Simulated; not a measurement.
# C2H7AlO: a spread of methods and bases, part 2 of 2

Gaussian basis; the settings change from run to run. The steps go on from the part before.

### Step 7. wB97M-V/6-31++G**

Options: atoms shaken by 0.08 Å.

Input file in.yaml:

```yaml
crystal:
  periodic: [false, false, false]
  atoms:
    - {symbol: O, position_ang: [-0.690362, 0.463368, -0.740349]}
    - {symbol: C, position_ang: [-0.120266, 1.045884, 0.490374]}
    - {symbol: C, position_ang: [0.285456, -0.330928, 1.009130]}
    - {symbol: Al, position_ang: [0.185528, -1.111138, -0.787241]}
    - {symbol: H, position_ang: [-0.585094, 1.459878, -1.540561]}
    - {symbol: H, position_ang: [-0.977556, 1.382092, 1.050647]}
    - {symbol: H, position_ang: [0.658777, 1.684796, 0.309088]}
    - {symbol: H, position_ang: [-0.527227, -0.866286, 1.625668]}
    - {symbol: H, position_ang: [1.286366, -0.213604, 1.295070]}
    - {symbol: H, position_ang: [1.463400, -0.736572, -1.944475]}
    - {symbol: H, position_ang: [-0.731903, -2.242145, -1.195609]}
basis:
  gaussian: {orbitals: "6-31++G**"}
hamiltonian: {xc: {name: wB97M-V}}
output: {forces: true}
```

On the command line:

```bash
$ dft run in.yaml --threads 2 --pin off --events-out ev --progress --plain --max-ram 4352MiB
```

Standard output (excerpt; [...] marks lines left out):

```text
Functional definition: wB97M-V
  name "wB97M-V"
  cite "Mardirossian & Head-Gordon, J. Chem. Phys. 144, 214110 (2016) doi:10.1063/1.4952647"
  cite "Becke, J. Chem. Phys. 107, 8554 (1997) doi:10.1063/1.475007"
  cite "Vydrov & Van Voorhis, J. Chem. Phys. 133, 244103 (2010) doi:10.1063/1.3521275"
  # Of w^i u^j: cxij and so on, Table III.
[...]
  gx(w, u) = 1 - cx + cx01*u + cx10*w
  gss(w, u) = css00 + css04*u^4 + css10*w + css20*w^2 + css43*w^4*u^3
  gos(w, u) = cos00 + cos10*w + (cos20 + cos21*u)*w^2 + (cos60 + cos61*u)*w^6
[...]
      + integral(e_c_pw_mod_opposite_spin*gos(b97_w_opposite, b97_u_opposite)) + vv10(b, c)
1085 factors; integrals over basis functions are off by at most 1.2e-3 eV
312 factors; integrals over basis functions are off by at most 1.6e-5 eV
[...]
Atom 1 at    -0.120266     1.045884     0.490374 Å, force    -2.978228    -4.678970     1.140547 eV/Å
Atom 2 at     0.285456    -0.330928     1.009130 Å, force    -1.272277    -0.342837     0.879375 eV/Å
Atom 3 at     0.185528    -1.111138    -0.787241 Å, force     2.640162    -0.702431    -1.719606 eV/Å
Atom 4 at    -0.585094     1.459878    -1.540561 Å, force    -0.955441    -4.897290     2.847018 eV/Å
Atom 5 at    -0.977556     1.382092     1.050647 Å, force    -0.075077     1.107649     0.118619 eV/Å
Atom 6 at     0.658777     1.684796     0.309088 Å, force     1.859804     1.822117    -0.511798 eV/Å
Atom 7 at    -0.527227    -0.866286     1.625668 Å, force     1.733419     1.092453    -0.183200 eV/Å
Atom 8 at     1.286366    -0.213604     1.295070 Å, force     1.489996    -0.772945     1.627215 eV/Å
Atom 9 at     1.463400    -0.736572    -1.944475 Å, force    -0.819932    -0.389057     1.032005 eV/Å
Atom 10 at    -0.731903    -2.242145    -1.195609 Å, force    -0.672745    -0.962175    -0.188308 eV/Å
Dipole moment:    -0.197913     0.811172     0.235372 e Å
```

It took 11 s on 2 threads of Arm Neoverse V2, shared host; peak memory 0.35 GiB.

Largest force 10.120 eV/Å, dipole 4.17 D.

### Step 8. B2PLYP/x2c-TZVPPall

Input file in.yaml:

```yaml
crystal:
  periodic: [false, false, false]
  atoms:
    - {symbol: O, position_ang: [-0.713994, 0.608201, -0.851466]}
    - {symbol: C, position_ang: [-0.226537, 0.921316, 0.518415]}
    - {symbol: C, position_ang: [0.284491, -0.407220, 1.015576]}
    - {symbol: Al, position_ang: [0.241177, -1.141718, -0.850467]}
    - {symbol: H, position_ang: [-0.625843, 1.343313, -1.464757]}
    - {symbol: H, position_ang: [-1.075880, 1.345808, 1.056987]}
    - {symbol: H, position_ang: [0.560218, 1.672305, 0.425110]}
    - {symbol: H, position_ang: [-0.403522, -0.880773, 1.715966]}
    - {symbol: H, position_ang: [1.266491, -0.326208, 1.480290]}
    - {symbol: H, position_ang: [1.534872, -0.897422, -1.759354]}
    - {symbol: H, position_ang: [-0.776171, -2.294602, -1.265700]}
basis:
  gaussian: {orbitals: x2c-TZVPPall}
hamiltonian: {xc: {name: B2PLYP}}
output: {forces: true}
```

Same command.

Standard output (excerpt; [...] marks lines left out):

```text
Functional definition: B2PLYP
  name "B2PLYP"
  cite "Grimme, J. Chem. Phys. 124, 034108 (2006) doi:10.1063/1.2148954"
  cite "Becke, Phys. Rev. A 38, 3098 (1988) doi:10.1103/PhysRevA.38.3098"
  cite "Lee, Yang & Parr, Phys. Rev. B 37, 785 (1988) doi:10.1103/PhysRevB.37.785"
[...]
1357 factors; integrals over basis functions are off by at most 9.7e-4 eV
[...]
mean field -10835.45315416 eV, -398.1955588815 hartree, gradient 2.2e-6 eV, S^2 0.000000; 0 other end points of the search recorded, 0 dependent functions left out
8 core orbitals not correlated: weight in the atoms' cores, before any rotation towards them, 1.000 or more for the frozen orbitals, at most 0.000 for the correlated occupied ones
reference -10835.45334018 eV, -398.1955657176 hartree; 12, 12 occupied and 213, 213 virtual orbitals, 1357 factors
second order -22.28005240 eV of doubles, -0.00000000 eV of singles
[...]
Atom 1 at    -0.226537     0.921316     0.518415 Å, force     0.038836     0.397625     0.368652 eV/Å
Atom 2 at     0.284491    -0.407220     1.015576 Å, force     0.076611    -0.193069     0.158414 eV/Å
Atom 3 at     0.241177    -1.141718    -0.850467 Å, force     0.036504    -0.160012    -0.188346 eV/Å
Atom 4 at    -0.625843     1.343313    -1.464757 Å, force    -0.015556    -0.007203     0.008699 eV/Å
Atom 5 at    -1.075880     1.345808     1.056987 Å, force     0.108222    -0.052133    -0.075975 eV/Å
Atom 6 at     0.560218     1.672305     0.425110 Å, force    -0.102202    -0.085380     0.001611 eV/Å
Atom 7 at    -0.403522    -0.880773     1.715966 Å, force     0.066814     0.060919    -0.057391 eV/Å
Atom 8 at     1.266491    -0.326208     1.480290 Å, force    -0.102633     0.006907    -0.034372 eV/Å
Atom 9 at     1.534872    -0.897422    -1.759354 Å, force    -0.107371    -0.031589     0.076499 eV/Å
Atom 10 at    -0.776171    -2.294602    -1.265700 Å, force     0.094732     0.096309     0.033530 eV/Å
Dipole moment:    -0.121471     0.757131     0.156852 e Å
```

It took 19 s on 2 threads of Arm Neoverse V2, shared host; peak memory 0.74 GiB.

Largest force 0.544 eV/Å, dipole 3.76 D.

### Step 9. r2SCANh/cc-pVTZ-DK

in.yaml, as its differences from that of step 8:

```diff
@@ -15,4 +15,3 @@
 basis:
-  gaussian: {orbitals: x2c-TZVPPall}
-hamiltonian: {xc: {name: B2PLYP}}
-output: {forces: true}
+  gaussian: {orbitals: cc-pVTZ-DK}
+hamiltonian: {xc: {name: r2SCANh}}
```

Launched as before.

Standard output (excerpt; [...] marks lines left out):

```text
Functional definition: r2SCANh
  name "r2SCANh"
  cite "Bursch, Neugebauer, Ehlert & Grimme, J. Chem. Phys. 156, 134105 (2022) doi:10.1063/5.0086040"
  cite "Furness, Kaplan, Ning, Perdew & Sun, J. Phys. Chem. Lett. 11, 8208 (2020) doi:10.1021/acs.jpclett.0c02405"
  cite "Furness, Kaplan, Ning, Perdew & Sun, J. Phys. Chem. Lett. 11, 9248 (2020) doi:10.1021/acs.jpclett.0c03077"
  parent r2scan
[...]
1187 factors; their error is unknown
[...]
mean field -10844.61408142 eV, -398.5322167488 hartree, gradient 4.1e-5 eV, S^2 0.000000; 0 other end points of the search recorded, 0 dependent functions left out
reference -10844.61409488 eV, -398.5322172435 hartree; 20, 20 occupied and 202, 202 virtual orbitals, 1187 factors
Total energy: -10844.61409488 eV, -398.5322172435 hartree
Relativity: scalar
```

Run time: 6.5 s. Hardware: 2 threads of Arm Neoverse V2, shared host; peak memory 0.39 GiB.

### Step 10. B97/def2-TZVPP

Set apart from the defaults: unrestricted orbitals, a point charge of 1.00 e beside it, high accuracy.

in.yaml, as its differences from that of step 9:

```diff
@@ -15,3 +15,6 @@
 basis:
-  gaussian: {orbitals: cc-pVTZ-DK}
-hamiltonian: {xc: {name: r2SCANh}}
+  gaussian: {orbitals: def2-TZVPP, point_charges: [{charge: 1.00, position_ang: [6.031, -0.631, -0.564]}]}
+magnetization: {spin_polarized: true, initial_magnetization: 0}
+hamiltonian: {xc: {name: B97}}
+accuracy: high
+output: {forces: true}
```

Same command.

Standard output (excerpt; [...] marks lines left out):

```text
Functional definition: B97
  name "B97"
  cite "Becke, J. Chem. Phys. 107, 8554 (1997) doi:10.1063/1.475007"
[...]
      + integral(e_c_pw_opposite_spin*poly(b97_u_opposite, cos0, cos1, cos2))
4149 factors; integrals over basis functions are off by at most 4.3e-9 eV
[...]
mean field -10831.81521892 eV, -398.0618672273 hartree, gradient 1.9e-8 eV, S^2 0.000000; 0 other end points of the search recorded, 0 dependent functions left out
[...]
reference -10831.81522158 eV, -398.0618673250 hartree; 20, 20 occupied and 213, 213 virtual orbitals, 4149 factors
Total energy: -10831.81522158 eV, -398.0618673250 hartree
Atom 0 at    -0.713994     0.608201    -0.851466 Å, force     0.038764    -0.045468    -0.294607 eV/Å
Atom 1 at    -0.226537     0.921316     0.518415 Å, force    -0.078220     0.360242     0.175152 eV/Å
Atom 2 at     0.284491    -0.407220     1.015576 Å, force     0.187094    -0.279216     0.096696 eV/Å
Atom 3 at     0.241177    -1.141718    -0.850467 Å, force    -0.436997    -0.158028    -0.045591 eV/Å
Atom 4 at    -0.625843     1.343313    -1.464757 Å, force    -0.099195     0.029448    -0.013478 eV/Å
Atom 5 at    -1.075880     1.345808     1.056987 Å, force     0.022933     0.003424     0.009757 eV/Å
Atom 6 at     0.560218     1.672305     0.425110 Å, force    -0.007716     0.058738     0.005767 eV/Å
Atom 7 at    -0.403522    -0.880773     1.715966 Å, force     0.031727    -0.027278     0.009295 eV/Å
Atom 8 at     1.266491    -0.326208     1.480290 Å, force     0.013645     0.040876     0.116711 eV/Å
Atom 9 at     1.534872    -0.897422    -1.759354 Å, force     0.266802     0.012051    -0.002711 eV/Å
Atom 10 at    -0.776171    -2.294602    -1.265700 Å, force     0.143515     0.036289    -0.020546 eV/Å
Dipole moment:    -0.333599     0.763795     0.173313 e Å
```

Run time: 83 s. Hardware: 2 threads of Arm Neoverse V2, shared host; peak memory 2.2 GiB.

Largest force 0.467 eV/Å, dipole 4.09 D, ⟨S²⟩ 0.000.

### Step 11. The runs in one table

| level | charge | multiplicity | geometry | functions | energy (eV) | time |
| --- | --- | --- | --- | --- | --- | --- |
| r2SCAN/ANO-RCC-VTZP | 0 | 1 | relaxed | 222 | -10845.343 | 10 s |
| wB97/def2-SVP | 0 | 1 | relaxed | 95 | -10825.750 | 8 s |
| wB97M-V/cc-pVTZ-DK | 0 | 1 | relaxed | 222 | -10845.378 | 15 s |
| PBE-QIDH/x2c-TZVPPall | 0 | 1 | shaken | 233 | -10834.298 | 19 s |
| revPBE0/def2-mTZVPP | 0 | 1 | scaled | 119 | -10827.615 | 8 s |
| wB97M-V/6-31++G** | 0 | 1 | shaken | 122 | -10826.785 | 11 s |
| B2PLYP/x2c-TZVPPall | 0 | 1 | relaxed | 233 | -10841.469 | 19 s |
| r2SCANh/cc-pVTZ-DK | 0 | 1 | relaxed | 222 | -10844.614 | 6.5 s |
| B97/def2-TZVPP | 0 | 1 | relaxed, point charge | 233 | -10831.815 | 83 s |

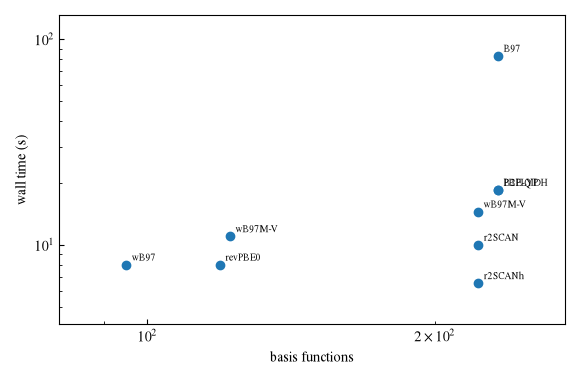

Wall time against the number of basis functions (shared host).

### Step 12. Summary of results

The summary covers parts 1 to 2.

| quantity | value |
| --- | --- |
| runs | 9 |
| quickest | r2SCANh/cc-pVTZ-DK, 6.5 s |
| slowest | B97/def2-TZVPP, 83 s |
| spread of total energies, same state and geometry | 19.6 eV |
| dipole, same state and geometry | 3.76 to 3.90 D |

What this shows: Run time spans a factor of 13, from r2SCANh/cc-pVTZ-DK to B97/def2-TZVPP. The jobs differ in tasks and options as well as level. Total energies at one charge and spin differ by 20 eV between levels, so only differences within one level mean anything. Some of these runs are scalar-relativistic and others not, which shifts the totals of all-electron atoms past neon by eV; core potentials, where a basis has them, take the core out of the total altogether. At the PBE0-D4/def2-TZVP geometry and in the same state, runs without warnings or point charges leave forces up to 0.54 eV/Å (B2PLYP/x2c-TZVPPall), against 12.7 eV/Å where the atoms were moved. At that geometry and state the dipole changes by 4 % between the lowest and highest value.
